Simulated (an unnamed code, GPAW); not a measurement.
**Accuracy in the optics of HgI2 (model structure)**

How far do the settings move the optical read-outs of HgI2 (model structure)? The cell was made here by substitution or stacking, whether or not such a phase is known. The cell is first relaxed with the unnamed code.

Main program and level: GPAW 26.7.0; DFT, PBE, plane-wave PAW (GPAW data sets), scalar-relativistic, RPA, optical limit.

## 1. The starting structure

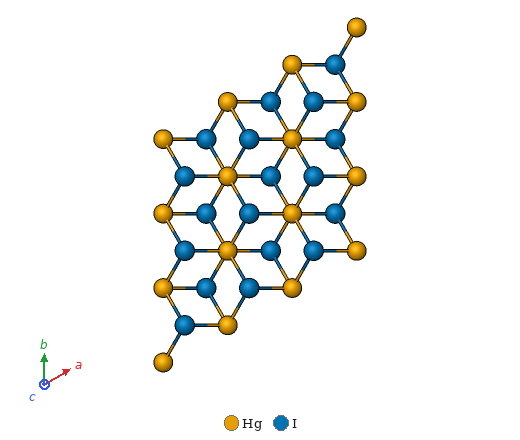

The starting structure, seen from above (mercury orange, iodine blue). 3×3×1 cells are drawn. Some periodic images of atoms are drawn too.

The cell holds 3 atoms: 1 Hg and 2 I. Its edges and angles: a = 4.240 Å, b = 4.240 Å, c = 30.469 Å, α = 90.0°, β = 90.0°, γ = 60.0°. All Cd replaced by Hg in a single layer of CdI2. Vacuum lies along c. The height across the vacuum is the one that the program set for its solve, not the one typed.

Structure file:

```cif
data_structure
_symmetry_space_group_name_H-M 'P 1'
_symmetry_Int_Tables_number 1
_cell_length_a 4.2395
_cell_length_b 4.2395
_cell_length_c 30.4691
_cell_angle_alpha 90.000
_cell_angle_beta 90.000
_cell_angle_gamma 60.000
_cell_volume 474.27
loop_
_atom_site_label
_atom_site_type_symbol
_atom_site_fract_x
_atom_site_fract_y
_atom_site_fract_z
_atom_site_occupancy
Hg1 Hg 0.00000 0.00000 0.31872 1
I2 I 0.66667 0.66667 0.26400 1
I3 I 0.33333 0.33333 0.37344 1
```

## 2. Relaxation

The structure was built or cut out here, so it is relaxed before any spectrum is computed.

This step: DFT, PBE, plane-wave PAW, default files, scalar-relativistic, relaxation (unnamed code).

input.yaml

```yaml
crystal:
  lattice:
    - [4.2395461628, 0.0, 0.0]
    - [2.1197730814, 3.6715546775, 0.0]
    - [0.0, 0.0, 19.42214369]
  atoms:
    - { symbol: Hg, position: [0.0, 0.0, 0.5] }
    - { symbol: I, position: [0.6666666667, 0.6666666667, 0.41415565] }
    - { symbol: I, position: [0.3333333333, 0.3333333333, 0.58584435] }
  periodic: [true, true, false]
kpoints:
  mp_grid: { grid: [6, 6, 1] }
scf:
  occupations: { method: fermi_dirac, width: 0.05 }
hamiltonian:
  xc: pbe
output:
  forces: true
  stress: true
  write_density: true
  write_potential: true
  elf: true
  volumetric_format: npy
relax:
  f_tol: 0.02
  max_steps: 50
  cell: {}
```

Command:

```console
dft run input.yaml --threads 1 --pin off --max-ram 4096MiB --backend cpu --events-out ev --progress --plain --runs-dir out
```

Numbers of over 12 decimals in the logs are rounded to 6 here.

What it wrote:

```text
[...]
F+E_penalty+E_count = -28839.96029555 eV   max|allowed force component| = 2.252e-3 eV/Å   (the final SCF, on the basis selected at the relaxed cell)
  cell:  # Å, volume = 505.1539 Å³
    - [4.375388, 0.0, 0]
    - [2.187694, 3.789197, 0]
    - [0, 0, 30.469125]
  atoms:
    - { symbol: Hg, position: [0, 0, 0.318718] }
    - { symbol: I, position: [0.666667, 0.666667, 0.261621] }
    - { symbol: I, position: [0.333333, 0.333333, 0.375816] }
[key lines of the parts left out:]
SCF converged after 8 iterations
Free energy (F): -28839.960296 eV
Fermi energy:    -5.477076 eV
P = ½ c Tr σ = 0.0156 N/m
```

Run time: 41 s. Hardware: 1 thread of Arm Neoverse V2, shared host; peak memory 0.62 GiB.

With the open boundary the program solves in a cell lengthened to 30.5 Å along the normal; volumes below are of that cell.

Relaxation path:

```
step  energy less that of the first step (eV)  largest force component (eV/Å)  volume (Å³)
   1                                   0.0000                          0.6881       474.27
   2                                  -0.0778                          0.3221       483.29
   3                                  -0.1128                          0.0641       491.51
   4                                  -0.1188                          0.0240       500.07
   5                                  -0.1198                          0.0022       505.15
  6*                                  -0.1207                          0.0023       505.15
```

Relaxation steps marked * repeat the geometry before them on a plane-wave basis chosen anew for their cell, so energy and pressure can jump there.

The run keeps the 12 symmetry operations that it works with, so distortions that break them were not tested.

```
cell as run  before  after  change
      a (Å)   4.240  4.375  +3.2 %
      b (Å)   4.240  4.375  +3.2 %
```

The atoms that moved most (Å, along periodic axes as changes of fractional coordinates times the final cell, across vacuum about the mean position):

```
atom     dx     dy      dz  length
  I2  0.000  0.000  -0.072   0.072
  I3  0.000  0.000   0.072   0.072
```

The relaxed structure:

```cif
data_structure
_symmetry_space_group_name_H-M 'P 1'
_symmetry_Int_Tables_number 1
_cell_length_a 4.3754
_cell_length_b 4.3754
_cell_length_c 30.4691
_cell_angle_alpha 90.000
_cell_angle_beta 90.000
_cell_angle_gamma 60.000
_cell_volume 505.15
loop_
_atom_site_label
_atom_site_type_symbol
_atom_site_fract_x
_atom_site_fract_y
_atom_site_fract_z
_atom_site_occupancy
Hg1 Hg 0.00000 0.00000 0.31872 1
I2 I 0.66667 0.66667 0.26162 1
I3 I 0.33333 0.33333 0.37582 1
```

The relaxation ends with a largest force component of 0.0023 eV/Å.

## 3. Ground state

The self-consistent density comes first; it also tells whether there is a gap, which decides the occupations and the need for a Drude term.

This step: DFT, PBE, plane-wave PAW (GPAW data sets), scalar-relativistic, ground state (GPAW 26.7.0).

The cell differs from the one that the last finished run ended in (c 30.469 → 19.422 Å).

gs.py

```python
from ase import Atoms
from ase.dft.bandgap import bandgap
from gpaw import GPAW, PW, FermiDirac

atoms = Atoms(['Hg', 'I', 'I'],
              cell=[[4.375387554177, 0.000000000000, 0.000000000000],
                    [2.187693777089, 3.789196773320, 0.000000000000],
                    [0.000000000000, 0.000000000000, 19.422143690000]],
              scaled_positions=[[1.000000000000, 1.000000000000, 0.500000000000],
                                [0.666666666667, 0.666666666667, 0.410425972200],
                                [0.333333333333, 0.333333333333, 0.589574027800]],
              pbc=[True, True, False])
atoms.calc = GPAW(mode=PW(400), xc='PBE', kpts={'size': (6, 6, 1), 'gamma': True},
                  occupations=FermiDirac(0.05), maxiter=150, txt='gs.txt')
print('energy (eV)', atoms.get_potential_energy())
print('Fermi level (eV)', atoms.calc.get_fermi_level())
print('valence electrons', atoms.calc.get_number_of_electrons())
print('gap (eV)', bandgap(atoms.calc, output=None)[0])
print('direct gap (eV)', bandgap(atoms.calc, direct=True, output=None)[0])
atoms.calc.write('gs.gpw')
```

Command:

```console
OMP_NUM_THREADS=1 python gs.py
```

What it wrote:

```text
__  _  _
 | _ |_)|_||  |
 |__||  | ||/\| - 26.7.0

Versions:
  Python: 3.12.14
  ASE:    3.29.0
  Numpy:  2.5.5
  Scipy:  1.18.1
  Libxc:  7.0.0

Input parameters:
  mode=PW(ecut=400.0),
  kpts=MonkhorstPack(size=(6, 6, 1), gamma=True),
  maxiter=150,
  occupations=Occupations(name='fermi-dirac', width=0.05, fixmagmom=False),
  xc=XC(name='PBE')

Diagonalizing LCAO Hamiltonian
Converting LCAO to pw mode

       I
[...]
|         18 |         3.054 |     0.000 |
|         19 |         3.054 |     0.000 |

Gap: 1.516 eV
Transition (v -> c):
  (s=0, k=0, n=15, [0.00, 0.00, 0.00]) -> (s=0, k=6, n=16, [0.50, 0.50, 0.00])
Direct/indirect transitions are different
Direct gap: 1.680 eV
Transition at: (s=0, k=6, n=15, [0.50, 0.50, 0.00])
vacuum-level: 3.100  # V

--- standard output ---
energy (eV) -4.638455
Fermi level (eV) -2.353751
valence electrons 32.0
gap (eV) 1.515860
direct gap (eV) 1.679931
[key lines of the parts left out:]
Converged in 15 steps
Free energy:      -4.638455
dipole moment: (-7.451693, 12.906845, 0.000172)  # |e|*Ang
```

Numbers from this step:

| Property | Result |
| --- | --- |
| energy | -4.638 eV |
| Fermi energy | -2.354 eV |
| gap on the k-mesh | 1.516 eV |
| direct gap on the mesh | 1.680 eV |
| electrons | 32 |

There is a gap, 1.52 eV on this mesh (points off the mesh can give less), so no carriers' term is needed.

## 4. Bands for the response

At the fixed density, many empty bands are solved on the mesh of the response, since the spectrum sums over them.

This step: DFT, PBE, plane-wave PAW (GPAW data sets), scalar-relativistic, bands at fixed density (GPAW 26.7.0).

nscf.py

```python
from ase.dft.bandgap import bandgap
from gpaw import GPAW, FermiDirac

calc = GPAW('gs.gpw').fixed_density(kpts={'size': (18, 18, 1), 'gamma': True}, nbands=69, convergence={'bands': 63},
                                    occupations=FermiDirac(0.001), txt='nscf.txt')
print('gap (eV)', bandgap(calc, output=None)[0])
print('direct gap (eV)', bandgap(calc, direct=True, output=None)[0])
print('top band over the Fermi level (eV)', min(calc.get_eigenvalues(kpt=k)[62] for k in range(len(calc.get_ibz_k_points()))) - calc.get_fermi_level())
calc.write('full.gpw', mode='all')
```

Command:

```console
OMP_NUM_THREADS=1 python nscf.py
```

What it wrote:

```text
Diagonalizing LCAO Hamiltonian
Converting LCAO to pw mode
convergence criteria:
- Maximum integral of absolute [eigenst]ate change: 4e-08 eV^2 / valence electron
maximum number of iterations: 150

SCF iterations
|iter     |      energy | eigst |  dens |
|iter:   1||             | +3.47 |       |
|iter:   2||             | +2.09 |       |
|iter:   3||             | +1.07 |       |
[...]
|iter:  18||             | -6.97 |       |
|iter:  19||             | -7.20 |       |
|iter:  20||             | -7.42c|       |
SCF steps: 20
  __  _  _
 | _ |_)|_||  |
 |__||  | ||/\| - 26.7.0

Versions:
  Python: 3.12.14
  ASE:    3.29.0
  Numpy:  2.5.5
  Scipy:  1.18.1
  Libxc:  7.0.0

Input parameters:
  mode=PW(ecut=400.0),
  convergence={'bands': 63},
  gpts=array([21, 21, 90]),
  kpts=MonkhorstPack(size=(18, 18, 1), gamma=True),
  maxiter=150,
  nbands=69,
  occupations=Occupations(name='fermi-dirac', width=0.001, fixmagmom=False),
  parallel={},
  xc=XC(name='PBE')

--- standard output ---
gap (eV) 1.515860
direct gap (eV) 1.679931
top band over the Fermi level (eV) 17.022266
```

## 5. Dielectric function, RPA

Transitions between filled and empty bands, summed over the zone, give the optical response, so mesh, band count and broadening shape it.

The induced potential is part of this response.

This step: DFT, PBE, plane-wave PAW (GPAW data sets), scalar-relativistic, RPA, optical limit (GPAW 26.7.0).

df.py

```python
from gpaw.response.df import DielectricFunction

df = DielectricFunction('full.gpw', frequencies={'type': 'nonlinear', 'domega0': 0.03, 'omega2': 8},
                        ecut=50,
                        eta=0.1,
                        nbands=63,
                        truncation='2D',
                        txt='df.txt')
for direction in ['x', 'z']:
    df.get_polarizability(xc='RPA', direction=direction, filename=f'df_{direction}.csv')
```

Command:

```console
OMP_NUM_THREADS=1 python df.py
```

What it wrote:

```text
Using integrator: PointIntegrator
NonLinearFrequencyDescriptor(from 0.000 to 82.780 eV, 523 points)
Nonperiodic BCs:  [False False  True]
Using integrator: PointIntegrator
NonLinearFrequencyDescriptor(from 0.000 to 82.780 eV, 523 points)
Nonperiodic BCs:  [False False  True]

Calculating chi0 body with:
    Ground state adapter containing:
    Number of spins: 1
    Number of kpoints: 324
    Number of irreducible kpoints: 37
    Number of completely occupied states: 16
    Number of partially occupied states: 16

    Linear response parametrization:
    q_c: [0.0, 0.0, 0.0]
[...]
Calculating chi0 optical extensions with:
    Ground state adapter containing:
    Number of spins: 1
    Number of kpoints: 324
    Number of irreducible kpoints: 37
    Number of completely occupied states: 16
    Number of partially occupied states: 16

    Linear response parametrization:
    Number of frequency points: 523
    Planewave cutoff: 50.0
    Number of bands: 63
    Number of planewaves: 269
    Broadening (eta): 0.1
Integrating chi0 head and wings.

Symmetries of q_c:
    Direct symmetries (Uq -> q): 12
    Indirect symmetries (TUq -> q): 0
In total 12 allowed symmetries.

37 groups of equivalent kpoints. 88.580247% reduction.

Integral kind: spectral function wings
```

Read-outs, printed or worked out from the files:

```
static polarisability along x : 2.864 Å
strongest absorbance peak     : 5.268 eV
peak absorbance               : 13.37 %
```

The absorbance of the free sheet, E ∥ x has structure finer than the step of the table below, so its rows give means over 1 eV, whole bins alone (the curve runs from 0 to 17.0 eV). Peaks (eV: height): 3.1: 11.1, 4.4: 7.89, 5.3: 13.4, 5.7: 9.38, 6.7: 10.9, 8.6: 8.39.

Values under the direct gap are tails of Lorentzian lines. Table of absorbance of the free sheet, E ∥ x by photon energy; means over each step:

```
photon energy (eV)  absorbance of the free sheet, E ∥ x (%)
                 1                                   0.0394
                 2                                     1.07
                 3                                     7.26
                 4                                     6.43
                 5                                     7.59
                 6                                     8.08
                 7                                     9.54
                 8                                     6.48
                 9                                     7.28
                10                                     5.83
                11                                     5.50
                12                                     5.08
                13                                     4.63
                14                                     4.28
                15                                     3.81
                16                                     3.47
```

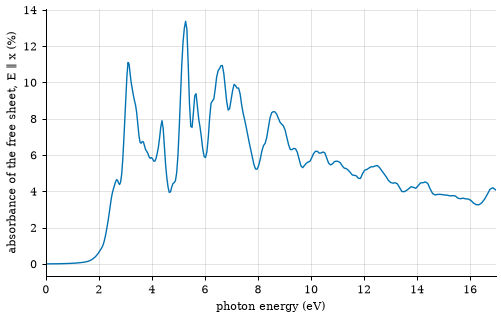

Absorbance of the free sheet, E ∥ x, plotted against photon energy.

## 6. Tetrahedron sum

Tetrahedron integration interpolates energies linearly between mesh points.

df.py, as its differences from that of step 5:

```diff
@@ -7,4 +7,5 @@
                         truncation='2D',
+                        integrationmode='tetrahedron integration',
                         txt='df.txt')
-for direction in ['x', 'z']:
+for direction in ['x']:
     df.get_polarizability(xc='RPA', direction=direction, filename=f'df_{direction}.csv')
```

Command:

```console
OMP_NUM_THREADS=1 python df.py
```

What it wrote:

```text
Using integrator: TetrahedronIntegrator
NonLinearFrequencyDescriptor(from 0.000 to 82.780 eV, 523 points)
Nonperiodic BCs:  [False False  True]
Using integrator: TetrahedronIntegrator
NonLinearFrequencyDescriptor(from 0.000 to 82.780 eV, 523 points)
Nonperiodic BCs:  [False False  True]

Calculating chi0 body with:
    Ground state adapter containing:
    Number of spins: 1
    Number of kpoints: 324
    Number of irreducible kpoints: 37
    Number of completely occupied states: 16
    Number of partially occupied states: 16

    Linear response parametrization:
[...]
37 groups of equivalent kpoints. 88.580247% reduction.

Calculating chi0 optical extensions with:
    Ground state adapter containing:
    Number of spins: 1
    Number of kpoints: 324
    Number of irreducible kpoints: 37
    Number of completely occupied states: 16
    Number of partially occupied states: 16

    Linear response parametrization:
    Number of frequency points: 523
    Planewave cutoff: 50.0
    Number of bands: 63
    Number of planewaves: 269
    Broadening (eta): 0.1
Integrating chi0 head and wings.

Symmetries of q_c:
    Direct symmetries (Uq -> q): 12
    Indirect symmetries (TUq -> q): 0
In total 12 allowed symmetries.

37 groups of equivalent kpoints. 88.580247% reduction.
```

Numbers from this step:

- static polarisability along x: 2.853 Å
- strongest absorbance peak: 5.247 eV
- peak absorbance: 12.25 %

The tetrahedron sum gives smoother curves; where it departs from the point sum, at least one of the two isn't converged on this mesh.

The absorbance of the free sheet has structure finer than the step of the table below, so its rows give means over 1 eV, whole bins alone (the curve runs from 0 to 17.0 eV). Peaks (eV: height): base run 3.1: 11.1, 4.4: 7.89, 5.3: 13.4, 5.7: 9.38, 6.7: 10.9, 8.6: 8.39; tetrahedron sum 3.1: 11.2, 4.4: 7.97, 5.3: 12.2, 6.5: 11.3, 8.6: 8.21.

The runs together. Table of absorbance of the free sheet by photon energy; means over each step:

```
photon energy (eV)  base run (%)  tetrahedron sum (%)
                 1        0.0394               0.0384
                 2          1.07                 1.02
                 3          7.26                 7.15
                 4          6.43                 6.57
                 5          7.59                 7.45
                 6          8.08                 8.30
                 7          9.54                 9.68
                 8          6.48                 6.30
                 9          7.28                 7.36
                10          5.83                 5.95
                11          5.50                 5.60
                12          5.08                 5.25
                13          4.63                 4.75
                14          4.28                 4.38
                15          3.81                 3.79
                16          3.47                 3.44
```

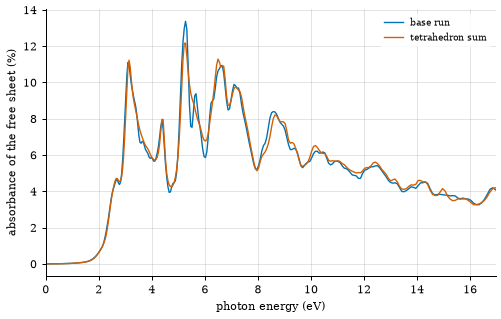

Absorbance of the free sheet, plotted against photon energy.

The static polarisability goes from 2.86 to 2.85 Å and the strongest peak goes from 5.27 to 5.25 eV.

## 7. Scissors of 2 eV

A scissors shift moves all empty bands up rigidly, as a cheap stand-in for the quasiparticle correction.

df.py, as its differences from that of step 6:

```diff
@@ -7,3 +7,3 @@
                         truncation='2D',
-                        integrationmode='tetrahedron integration',
+                        eshift=2,
                         txt='df.txt')
```

Command:

```console
OMP_NUM_THREADS=1 python df.py
```

What it wrote:

```text
Using integrator: PointIntegrator
NonLinearFrequencyDescriptor(from 0.000 to 82.780 eV, 523 points)
Nonperiodic BCs:  [False False  True]
Using integrator: PointIntegrator
NonLinearFrequencyDescriptor(from 0.000 to 82.780 eV, 523 points)
Nonperiodic BCs:  [False False  True]

Calculating chi0 body with:
    Ground state adapter containing:
    Number of spins: 1
    Number of kpoints: 324
    Number of irreducible kpoints: 37
    Number of completely occupied states: 16
    Number of partially occupied states: 16

    Linear response parametrization:
    q_c: [0.0, 0.0, 0.0]
[...]
Calculating chi0 optical extensions with:
    Ground state adapter containing:
    Number of spins: 1
    Number of kpoints: 324
    Number of irreducible kpoints: 37
    Number of completely occupied states: 16
    Number of partially occupied states: 16

    Linear response parametrization:
    Number of frequency points: 523
    Planewave cutoff: 50.0
    Number of bands: 63
    Number of planewaves: 269
    Broadening (eta): 0.1
Integrating chi0 head and wings.

Symmetries of q_c:
    Direct symmetries (Uq -> q): 12
    Indirect symmetries (TUq -> q): 0
In total 12 allowed symmetries.

37 groups of equivalent kpoints. 88.580247% reduction.

Integral kind: spectral function wings
```

This step gave:

- static polarisability along x: 2.011 Å
- strongest absorbance peak: 7.264 eV
- peak absorbance: 17.49 %

The absorbance of the free sheet has structure finer than the step of the table below, so its rows give means over 1 eV, whole bins alone (the curve runs from 0 to 17.0 eV). Peaks (eV: height): base run 3.1: 11.1, 4.4: 7.89, 5.3: 13.4, 5.7: 9.38, 6.7: 10.9, 8.6: 8.39; scissors of 2 eV 5.1: 17.0, 6.4: 11.3, 7.3: 17.5, 7.7: 12.2, 8.6: 14.0, 10.6: 10.3.

The runs together. Absorbance of the free sheet against photon energy; means over each step:

```
photon energy (eV)  base run (%)  scissors of 2 eV (%)
                 1        0.0394               0.00740
                 2          1.07                0.0354
                 3          7.26                 0.138
                 4          6.43                  2.02
                 5          7.59                  11.5
                 6          8.08                  9.57
                 7          9.54                  10.3
                 8          6.48                  10.6
                 9          7.28                  12.1
                10          5.83                  8.11
                11          5.50                  8.90
                12          5.08                  7.05
                13          4.63                  6.58
                14          4.28                  5.99
                15          3.81                  5.40
                16          3.47                  4.99
```

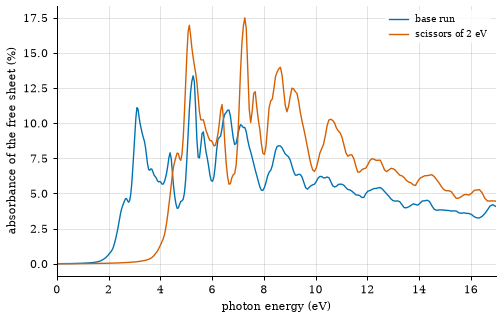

Absorbance of the free sheet, plotted against photon energy.

The static polarisability goes from 2.86 to 2.01 Å and the strongest peak goes from 5.27 to 7.26 eV.

(Continued in part 2 of 2.)

[Machine, clock and banner lines and Python warnings are left out of the logs.]

[Logs are printed without paths, hosts, clocks, repeated set-up lines and the standing remarks that a program may print on its own settings, such as how far it seeks lower states.]

[Hosts, paths, dates, database ids (printed as entryN), source tags and the programs' standing remarks are cut or masked in the printed files.]
